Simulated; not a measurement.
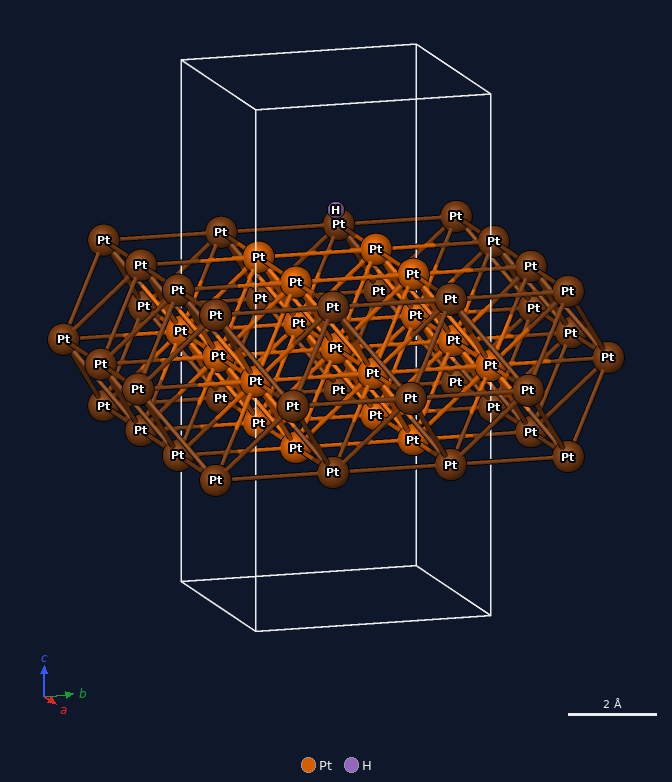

Fig. 1: The structure (ball-and-stick view of the cell of the calculation, with the vacuum cut short, seen slightly off an axis; neighbours outside the cell are drawn fainter).

Run report: Pt12H, single-point calculation (part 1 of 2)

- system: Pt12H (slab, 13 atoms in the cell)
- method: DFT PBE, scalar-relativistic, plane waves, PAW, spin-polarised

The structure derives from an entry of the Crystallography Open Database. Figures and captions count atoms from 1; the log counts them from 0 in places.

### What the program printed
```
Engine: dft, aarch64-unknown-linux-gnu
Pseudopotentials: kind: paw
Pseudopotential: Pt, paw, valence charge 18, recommended cutoff 420 eV (normal), Pt.paw
Pseudopotential: H, paw, valence charge 1, recommended cutoff 420 eV (normal), H.paw
Functional definition: PBE
  parameter kappa = 0.804
  parameter beta = 0.06672455060314922
  exchange = pbe_x(kappa = kappa, mu = beta*pi^2/3)
  correlation = pbe_c(beta = beta)
Crystal: 13 atoms, lattice volume = 657.318 Å³
Basis set: ecut = 420 eV, 12857 PW (Γ), exchange–correlation on 80×80×288 points (8 copies of the dense FFT grid, shifted against one another)
Bands: 131, of which v1, the nominal top of the filled ones, is band 109 counted from 1 (108 counted from 0)
Symmetry: 8 space group operations
k-points: 6 of 25
Non-local potential: Pt, projectors of the file, l = 0: 3, l = 1: 2, l = 2: 2, l = 3: 1
Non-local potential: H, projectors of the file, l = 0: 2, l = 1: 1
PAW form: soft (Blöchl's): semilocal exchange-correlation on the pseudo side does not see the compensation charge
PAW one-centre angular grid: Pt, 590 points (default); XC on 64 Gauss nodes
PAW one-centre angular grid: H, 110 points (default); XC on 64 Gauss nodes
Initial density: superposition of atomic densities (neutral atoms: chi_scale 0, normalization atom)
Starting moments: Σ|m| = 1 μB on 1 of 13 sites
Initial wavefunctions: pseudopotential atomic-orbital guess
Functional: x = pbe(κ = 0.804, μ = 0.2195149727645171), c = pbe(β = 0.06672455060314922)
SCF iter   1: F=—  HF=-150287.892564 eV  |F-HF|=—  |Δ(HF+E_count)|=         —  Δρ=2.49e-2 (↑2.49e-2 ↓2.47e-2)  dr2=1.73e1  dr2_m=1.26e-1  M=0.107 μB ∫|m|=0.613 μB  β_m=0.30  ethr=3.10e-3  p=0.000 e·Å  D=5.36e-7 V/Å  ΔV_dip=-0.00 eV  dr2_dipole=1.18e-2  V_vac-E_F(+/−)=4.69/4.69 eV  ⟨swp⟩=7.7  Hψ=6547  notcnv=0  defer=20
efield: sawtooth ramp at fractional position 0.7954 (placed from the atoms, in the widest stretch of the axis that holds none; the zero of the levels goes with the place), width 0.0400; the density the first Hamiltonian is built on has a dipole p = 0.000 e·Å; the dipole correction subtracts the counter field D = 5.36e-7 V/Å, which shifts the + side's vacuum level by -0.00 eV against the − side's; the planar-averaged density in the ramp window peaks in size at 9.9e-7 e/Å³
preconditioner: auto → LDOS  [metal: Δε(μ)=0.002 eV  Ē_g=6.648 eV  σ=0.100 eV  W_gap=0.01  n_scr=122 (ndim 8)  ℏωp=15.9 eV  f_vac=0.636  D(μ)=24.53/eV (n_scr^D=204)]
spin=Collinear: LDOS preconditioning applied to the charge; magnetization (m = ρ↑ − ρ↓) channel mixes plain (no charge-response kernel on spin).
SCF iter   2: F=—  HF=-150285.155803 eV  |F-HF|=—  |Δ(HF+E_count)|=    2.74e0  Δρ=1.48e-2 (↑1.45e-2 ↓1.48e-2)  dr2=6.77e0  dr2_m=9.81e-2  M=0.042 μB ∫|m|=0.499 μB  β_m=0.30  ethr=3.10e-3  p=0.005 e·Å  D=1.40e-3 V/Å  ΔV_dip=-0.03 eV  dr2_dipole=4.01e-3  V_vac-E_F(+/−)=5.02/5.05 eV  ⟨swp⟩=2.0  Hψ=2617  notcnv=0  defer=137  κ⁻¹=1.0e0(r=1)
SCF iter   3: F=—  HF=-150284.257444 eV  |F-HF|=—  |Δ(HF+E_count)|=   8.98e-1  Δρ=6.30e-3 (↑6.12e-3 ↓6.30e-3)  dr2=1.13e0  dr2_m=7.09e-2  M=0.039 μB ∫|m|=0.411 μB  β_m=0.30  ethr=3.10e-3  p=0.002 e·Å  D=6.26e-4 V/Å  ΔV_dip=-0.01 eV  dr2_dipole=7.67e-3  V_vac-E_F(+/−)=5.53/5.54 eV  ⟨swp⟩=2.0  Hψ=2243  notcnv=0  defer=137  κ⁻¹=4.5e-2(r=2)
SCF iter   4: F=—  HF=-150284.331900 eV  |F-HF|=—  |Δ(HF+E_count)|=   7.45e-2  Δρ=4.13e-3 (↑4.13e-3 ↓4.08e-3)  dr2=4.69e-1  dr2_m=4.96e-2  M=-0.005 μB ∫|m|=0.368 μB  β_m=0.30  ethr=5.23e-4  p=-0.000 e·Å  D=-1.35e-4 V/Å  ΔV_dip=0.00 eV  dr2_dipole=6.05e-3  V_vac-E_F(+/−)=5.61/5.61 eV  ⟨swp⟩=2.0  Hψ=2083  notcnv=0  defer=143  κ⁻¹=5.2e-3(r=3)
SCF iter   5: F=—  HF=-150284.384782 eV  |F-HF|=—  |Δ(HF+E_count)|=   5.29e-2  Δρ=3.47e-3 (↑3.47e-3 ↓2.98e-3)  dr2=1.14e-1  dr2_m=3.40e-2  M=-0.047 μB ∫|m|=0.331 μB  β_m=0.30  ethr=2.16e-4  p=-0.002 e·Å  D=-4.77e-4 V/Å  ΔV_dip=0.01 eV  dr2_dipole=3.66e-3  V_vac-E_F(+/−)=5.72/5.71 eV  ⟨swp⟩=2.0  Hψ=2176  notcnv=0  defer=143  κ⁻¹=8.3e-4(r=4)
SCF iter   6: F=—  HF=-150284.397836 eV  |F-HF|=—  |Δ(HF+E_count)|=   1.31e-2  Δρ=2.29e-3 (↑2.29e-3 ↓2.29e-3)  dr2=2.52e-2  dr2_m=2.26e-2  M=-0.063 μB ∫|m|=0.297 μB  β_m=0.30  ethr=5.26e-5  p=0.004 e·Å  D=1.12e-3 V/Å  ΔV_dip=-0.02 eV  dr2_dipole=7.20e-6  V_vac-E_F(+/−)=5.63/5.65 eV  ⟨swp⟩=2.0  Hψ=1968  notcnv=0  defer=143  κ⁻¹=6.8e-4(r=5)
SCF iter   7: F=—  HF=-150284.420522 eV  |F-HF|=—  |Δ(HF+E_count)|=   2.27e-2  Δρ=1.83e-3 (↑1.49e-3 ↓1.83e-3)  dr2=8.64e-3  dr2_m=1.51e-2  M=-0.078 μB ∫|m|=0.271 μB  β_m=0.30  ethr=1.16e-5  p=0.006 e·Å  D=1.61e-3 V/Å  ΔV_dip=-0.03 eV  dr2_dipole=5.72e-4  V_vac-E_F(+/−)=5.59/5.62 eV  ⟨swp⟩=2.5  Hψ=2065  notcnv=0  defer=143  κ⁻¹=7.8e-5(r=6)
SCF iter   8: F=—  HF=-150284.436201 eV  |F-HF|=—  |Δ(HF+E_count)|=   1.57e-2  Δρ=1.42e-3 (↑1.25e-3 ↓1.42e-3)  dr2=1.18e-3  dr2_m=1.04e-2  M=-0.092 μB ∫|m|=0.250 μB  β_m=0.30  ethr=3.98e-6  p=0.003 e·Å  D=8.02e-4 V/Å  ΔV_dip=-0.02 eV  dr2_dipole=1.97e-4  V_vac-E_F(+/−)=5.61/5.63 eV  ⟨swp⟩=2.3  Hψ=2199  notcnv=0  defer=143
Mixer restart at iter 8: flushing history
spin-set hold released at iteration 8 (site moments contracting): the magnetisation degrees of freedom join the quasi-Newton model from the next iteration; the mixer history was flushed
SCF iter   9: F=—  HF=-150284.445705 eV  |F-HF|=—  |Δ(HF+E_count)|=   9.50e-3  Δρ=1.17e-3 (↑1.02e-3 ↓1.17e-3)  dr2=7.71e-4  dr2_m=7.12e-3  M=-0.102 μB ∫|m|=0.233 μB  β_m=0.48  ethr=5.45e-7  p=0.002 e·Å  D=6.04e-4 V/Å  ΔV_dip=-0.01 eV  dr2_dipole=1.47e-4  V_vac-E_F(+/−)=5.61/5.62 eV  ⟨swp⟩=3.0  Hψ=2741  notcnv=0  defer=143
density mixer auto → msr1: a metal under ldos (density of states about μ 2.25 of a free-electron gas's, 122 screened modes)
SCF iter  10: F=—  HF=-150284.463683 eV  |F-HF|=—  |Δ(HF+E_count)|=   1.80e-2  Δρ=3.47e-4 (↑3.47e-4 ↓3.30e-4)  dr2=7.12e-5  dr2_m=6.80e-4  M=-0.127 μB ∫|m|=0.171 μB  β_m=0.70  ethr=3.55e-7  p=-0.001 e·Å  D=-2.06e-4 V/Å  ΔV_dip=0.00 eV  dr2_dipole=1.82e-9  V_vac-E_F(+/−)=5.62/5.62 eV  ⟨swp⟩=4.2  Hψ=3331  notcnv=0  defer=143
SCF iter  11: F=—  HF=-150284.465330 eV  |F-HF|=—  |Δ(HF+E_count)|=   1.65e-3  Δρ=1.03e-4 (↑1.03e-4 ↓9.55e-5)  dr2=2.43e-5  dr2_m=5.49e-5  M=-0.130 μB ∫|m|=0.140 μB  β_m=0.85  ethr=3.28e-8  p=-0.001 e·Å  D=-3.38e-4 V/Å  ΔV_dip=0.01 eV  dr2_dipole=1.47e-6  V_vac-E_F(+/−)=5.62/5.61 eV  ⟨swp⟩=4.0  Hψ=4059  notcnv=0  defer=140
SCF iter  12: F=—  HF=-150284.465425 eV  |F-HF|=—  |Δ(HF+E_count)|=   9.55e-5  Δρ=5.66e-5 (↑4.46e-5 ↓5.66e-5)  dr2=3.11e-5  dr2_m=1.16e-5  M=-0.113 μB ∫|m|=0.120 μB  β_m=0.82  ethr=1.12e-8  p=-0.001 e·Å  D=-2.18e-4 V/Å  ΔV_dip=0.00 eV  dr2_dipole=9.16e-7  V_vac-E_F(+/−)=5.62/5.61 eV  ⟨swp⟩=3.0  Hψ=3236  notcnv=0  defer=140
SCF iter  13: F=—  HF=-150284.465428 eV  |F-HF|=—  |Δ(HF+E_count)|=   3.15e-6  Δρ=3.79e-5 (↑3.45e-5 ↓3.79e-5)  dr2=1.09e-5  dr2_m=7.07e-6  M=-0.105 μB ∫|m|=0.112 μB  β_m=0.91  ethr=1.12e-8  p=-0.001 e·Å  D=-2.18e-4 V/Å  ΔV_dip=0.00 eV  dr2_dipole=2.95e-7  V_vac-E_F(+/−)=5.62/5.61 eV  ⟨swp⟩=2.2  Hψ=2605  notcnv=0  defer=140
SCF iter  14: F=—  HF=-150284.465435 eV  |F-HF|=—  |Δ(HF+E_count)|=   6.57e-6  Δρ=3.39e-5 (↑2.25e-5 ↓3.39e-5)  dr2=6.64e-6  dr2_m=4.02e-6  M=-0.093 μB ∫|m|=0.098 μB  β_m=0.94  ethr=5.01e-9  p=-0.001 e·Å  D=-2.61e-4 V/Å  ΔV_dip=0.01 eV  dr2_dipole=2.97e-8  V_vac-E_F(+/−)=5.62/5.61 eV  ⟨swp⟩=2.8  Hψ=2840  notcnv=0  defer=140
SCF iter  15: F=—  HF=-150284.465439 eV  |F-HF|=—  |Δ(HF+E_count)|=   4.68e-6  Δρ=2.26e-5 (↑2.26e-5 ↓2.18e-5)  dr2=1.70e-6  dr2_m=2.83e-6  M=-0.078 μB ∫|m|=0.083 μB  β_m=0.97  ethr=3.06e-9  p=-0.001 e·Å  D=-2.71e-4 V/Å  ΔV_dip=0.01 eV  dr2_dipole=9.84e-8  V_vac-E_F(+/−)=5.62/5.61 eV  ⟨swp⟩=2.8  Hψ=2882  notcnv=0  defer=140
SCF iter  16: F=—  HF=-150284.465443 eV  |F-HF|=—  |Δ(HF+E_count)|=   3.36e-6  Δρ=2.38e-5 (↑2.38e-5 ↓1.56e-5)  dr2=2.71e-6  dr2_m=2.04e-6  M=-0.068 μB ∫|m|=0.072 μB  β_m=0.64  ethr=7.86e-10  p=-0.001 e·Å  D=-2.48e-4 V/Å  ΔV_dip=0.01 eV  dr2_dipole=1.42e-8  V_vac-E_F(+/−)=5.62/5.61 eV  ⟨swp⟩=2.9  Hψ=3341  notcnv=0  defer=140
SCF iter  17: F=—  HF=-150284.465448 eV  |F-HF|=—  |Δ(HF+E_count)|=   4.71e-6  Δρ=1.48e-5 (↑1.12e-5 ↓1.48e-5)  dr2=8.72e-7  dr2_m=9.46e-7  M=-0.046 μB ∫|m|=0.049 μB  β_m=0.91  ethr=7.86e-10  p=-0.001 e·Å  D=-2.42e-4 V/Å  ΔV_dip=0.01 eV  dr2_dipole=1.41e-7  V_vac-E_F(+/−)=5.62/5.61 eV  ⟨swp⟩=2.8  Hψ=2983  notcnv=0  defer=140
SCF iter  18: F=—  HF=-150284.465451 eV  |F-HF|=—  |Δ(HF+E_count)|=   3.79e-6  Δρ=6.99e-6 (↑6.69e-6 ↓6.99e-6)  dr2=4.39e-7  dr2_m=2.21e-7  M=-0.015 μB ∫|m|=0.016 μB  β_m=0.96  ethr=4.02e-10  p=-0.001 e·Å  D=-2.61e-4 V/Å  ΔV_dip=0.01 eV  dr2_dipole=1.44e-8  V_vac-E_F(+/−)=5.62/5.61 eV  ⟨swp⟩=3.1  Hψ=3456  notcnv=0  defer=140
SCF iter  19: F=—  HF=-150284.465452 eV  |F-HF|=—  |Δ(HF+E_count)|=   6.04e-7  Δρ=4.85e-6 (↑4.85e-6 ↓4.41e-6)  dr2=5.15e-7  dr2_m=5.42e-8  M=-0.005 μB ∫|m|=0.006 μB  β_m=0.81  ethr=2.02e-10  p=-0.001 e·Å  D=-2.58e-4 V/Å  ΔV_dip=0.01 eV  dr2_dipole=3.18e-9  V_vac-E_F(+/−)=5.62/5.61 eV  ⟨swp⟩=2.8  Hψ=3118  notcnv=0  defer=140
SCF iter  20: F=—  HF=-150284.465452 eV  |F-HF|=—  |Δ(HF+E_count)|=   5.57e-8  Δρ=2.06e-6 (↑2.06e-6 ↓1.91e-6)  dr2=3.49e-8  dr2_m=2.11e-8  M=-0.002 μB ∫|m|=0.002 μB  β_m=0.91  ethr=4.61e-11  p=-0.001 e·Å  D=-2.55e-4 V/Å  ΔV_dip=0.01 eV  dr2_dipole=1.09e-9  V_vac-E_F(+/−)=5.62/5.61 eV  ⟨swp⟩=47.1  Hψ=15817  notcnv=0
SCF iter  21: F=—  HF=-150284.465452 eV  |F-HF|=—  |Δ(HF+E_count)|=   3.36e-8  Δρ=1.22e-6 (↑1.22e-6 ↓9.21e-7)  dr2=2.14e-8  dr2_m=4.45e-9  M=-0.001 μB ∫|m|=0.001 μB  β_m=0.86  ethr=1.61e-11  p=-0.001 e·Å  D=-2.58e-4 V/Å  ΔV_dip=0.01 eV  dr2_dipole=1.02e-9  V_vac-E_F(+/−)=5.62/5.61 eV  ⟨swp⟩=24.8  Hψ=11018  notcnv=0
SCF iter  22: F=—  HF=-150284.465452 eV  |F-HF|=—  |Δ(HF+E_count)|=   1.33e-8  Δρ=5.38e-7 (↑5.16e-7 ↓5.38e-7)  dr2=3.45e-9  dr2_m=1.39e-9  M=-0.000 μB ∫|m|=0.000 μB  β_m=0.93  ethr=9.88e-12  p=-0.001 e·Å  D=-2.56e-4 V/Å  ΔV_dip=0.01 eV  dr2_dipole=9.98e-11  V_vac-E_F(+/−)=5.62/5.61 eV  ⟨swp⟩=12.1  Hψ=10556  notcnv=0
SCF iter  23: F=-150284.465452 eV  HF=-150284.465452 eV  |F-HF|=6.98e-10  |Δ(HF+E_count)|=   1.54e-9  Δρ=3.27e-7 (↑3.20e-7 ↓3.27e-7)  dr2=5.29e-9  dr2_m=1.52e-10  M=-0.000 μB ∫|m|=0.000 μB  ethr=1.59e-12  p=-0.001 e·Å  D=-2.56e-4 V/Å  ΔV_dip=0.01 eV  dr2_dipole=4.27e-11  V_vac-E_F(+/−)=5.62/5.61 eV  ⟨swp⟩=10.8  Hψ=9959  notcnv=0
SCF 1 converged in 23 iterations: F = -150284.465452 eV  dr2 = 5.29e-9
  greatest PAW one-centre occupation: 1.000 electrons in one spin orbital (limit 2), on the Pt atom at site 4 (counted from 0), in its partial waves of l = 0
```

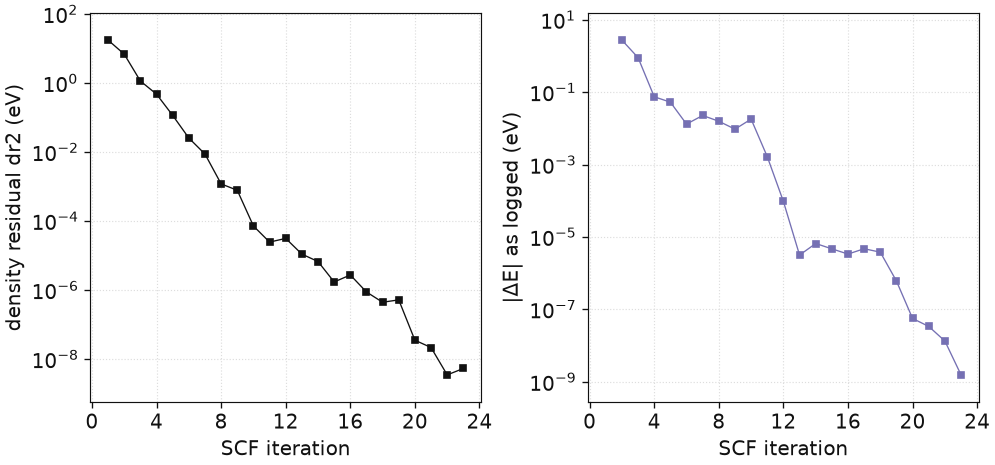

Fig. 2: Convergence of the self-consistent field: density residual dr2 and size of the energy change against the SCF iteration. The residual falls almost steadily, with no more than small rises.

```
WARN: the starting moments were not kept: the SCF closed with an absolute magnetisation of 4.7e-5 μB, where they sum to 1 μB in size (1 site). That is at most 0.1 of that sum. Measured as dr2_m measures the in/out step, that magnetisation stands 1.6e-10 eV from none, at or under the dr2_threshold of 1.0e-7 eV: it is no larger than a step whose dr2_m would equal this threshold. The system may hold no moment; this SCF shows only that its start led to no more than that. To try another start: raise the starting moments (crystal.atoms[].spin, magnetization.per_species, magnetization.initial_magnetization, or on a non-collinear deck that types none of these the spinor_matrix: blocks that start its atoms; where the total moment is fixed, keep their sum and leave initial_magnetization as it is; typed ones take the place of any that the run laid by itself, positive ones on a crystal's lanthanoids without a Hubbard term where scf.initial_density.shell_occupations: [] is typed) or, if the notice of its spin-set hold's release reads "site moments contracting" or "site moments show no strong build", lengthen the hold (scf.mixing.spin_hold: { on: { confirm: 4 } }). Each may lead to a state that holds a moment. A second SCF, from the converged charge density, with the starting moments and any scf.initial_density.shell_occupations laid on it anew, would have followed, and was not run: the deck does not ask for one (magnetization.retry_lost_moments is false, the default). To let it run, set magnetization.retry_lost_moments: true and run the deck again, where that key's refused combinations let it; where memory then withholds it, that run's warning says so.
WARN: The output density's exchange-correlation potential varies sharply where the density is thin. Do not read a vacuum level from v_tot or v_xc, or from such a field of the output density. On a cell that repeats whose density bears no net charge and no dipole along the vacuum's axis use v_es (v_loc + v_h of the components); under efield.dipole_correction with no amplitude use v_es + v_field, which holds any external_charges[].barrier, or the levels of the report's work_function block, which leave it out; under a non-zero efield.amplitude the vacuum is tilted and has no level; on a cell that repeats and bears such a dipole with no correction it is tilted too, and efield.dipole_correction with no amplitude gives each side of its ramp a level where efield: is served; in a cell that repeats whose density bears a net charge (total_charge, or a fill off its count) it is curved and has none; of a slab under crystal.periodic whose density bears no net charge use v_es, which has a level on each side, short of where the two are joined; of another it falls or rises all the way out and has none; of a slab beside external_charges read slab_vacuum_level instead, which it has where they leave it neutral. The grid or the basis barely resolves most such structure, and the values can differ between equally converged runs; as a rule a tighter scf.convergence.dr2_threshold does not remove it. Where the density itself ripples (under the LDA too) a higher basis.ecutwfc lessens it. The files hold the spikes' plane waves up to the density's cutoff. Files: v_tot_of_output_density and the like, and their columns of v_z.tsv (output.write_potential); v_xc_of_output_density and the like, and their columns of v_comp_z.tsv (output.write_potential_components). Measured: with its Gaussian average of σ = 0.25 Å subtracted twice, the exchange-correlation potential is over 0.1 eV at 3 of the grid points where the equally averaged density (valence and model cores) is under 1e-3 e/Å³, and 0.261 eV at the most among them, at an averaged density of 5.1e-9 e/Å³. The input density's (outcome.potential() and, of a run that writes arrays, v_tot and v_xc) is over 0.1 eV, so measured, at 17 points of its own thin density, 0.162 eV at the most. See output.write_potential in the manual, Limitations
SCF converged after 23 iterations
Magnetization: -0.0000 μB (108.5000 up, 108.5000 down)
Absolute magnetization: 0.0000 μB (∫|ρ↑−ρ↓|, with the PAW one-centre terms)
Spin contamination: 0.0000 ħ² per cell (⟨S²⟩ above its minimum at these occupations)
Per-site moments (μB) at R_I (Å): [(-1.8295823008292154e-6, 1.1410562627337626), (-1.8295823008292181e-6, 1.1410562627337626), (-1.8295823008292137e-6, 1.1410562627337626), (-1.829582300829215e-6, 1.1410562627337626), (-1.299975175543496e-5, 1.1406713070850965), (6.907479965407647e-7, 1.1406713070850965), (6.907479968541912e-7, 1.1406713070850965), (5.705076710452216e-6, 1.1406713070850962), (-1.0758815025482423e-6, 0.9788029235652989), (-1.075881502548244e-6, 0.9788029235652989), (-1.075881502548244e-6, 0.9788029235652989), (-1.075881502548244e-6, 0.9788029235652986), (-1.0089491323057837e-6, 0.9788029235652986)]
Free energy (F): -150284.465452 eV
Harris-Foulkes:  -150284.465452 eV  (|F-HF|=6.98e-10)
Internal energy: -150284.332304 eV  (E = F + TS)
E sigma→0 (E₀):  -150284.398878 eV
Entropy (-TS):   -0.133148 eV (-10.242 meV/atom)
Fermi energy:    2.383203 eV
Dipole field:    D = -0.000261 V/Å  (p = -0.000947 e·Å, saw-weighted, corrected)
Work function:   Φ+ = 5.6193 eV   Φ− = 5.6139 eV
Levels:          The Fermi level and band energies are counted from a zero that moves with the ramp; work functions are not
--- Per-component energies (eV) ---
  E_band       = -5973.000527
  E_kinetic    = 7643.867373
  E_local      = -268473.625917  (includes V_loc(G=0)·N_el)
  E_nonlocal   = 2406.276670
  E_hartree    = 129769.432085
  E_xc         = -3134.557544
  E_vxc        = -3623.677091  (∫ρ·V_xc dr)
  E_paw        = -113449.876939  (= ΣΔE_a)
  E_vpaw       = -3464.668620  (= ΣTr[D̂ρ^β])
  E_aug_tail   = 0.001529  (compensation charges beyond the density's cutoff)
  E_efield     = 0.000000  (sawtooth field / dipole correction)
  E_vefield    = -0.035903  (∫n·V_field dr)
  E_ewald      = 94954.150439
  E_smearing   = -0.133148  (= −TS)
  E_closure    = -0.000000  (closes the sum)
  Σ components = -150284.465452   (vs F -150284.465452, Δ=0.00e0)
```

Cost: the PBE single point behind this (13 atoms in its input) took 75 s on 4 threads of Arm Neoverse V2, with a peak memory of 2.2 GiB. Launch command: `dft run input.yaml --threads 4 --pin off --max-ram 12288MiB --backend cpu --events-out ev --progress --plain --runs-dir out`. The host was shared, so the time is rough. The program was a development build.
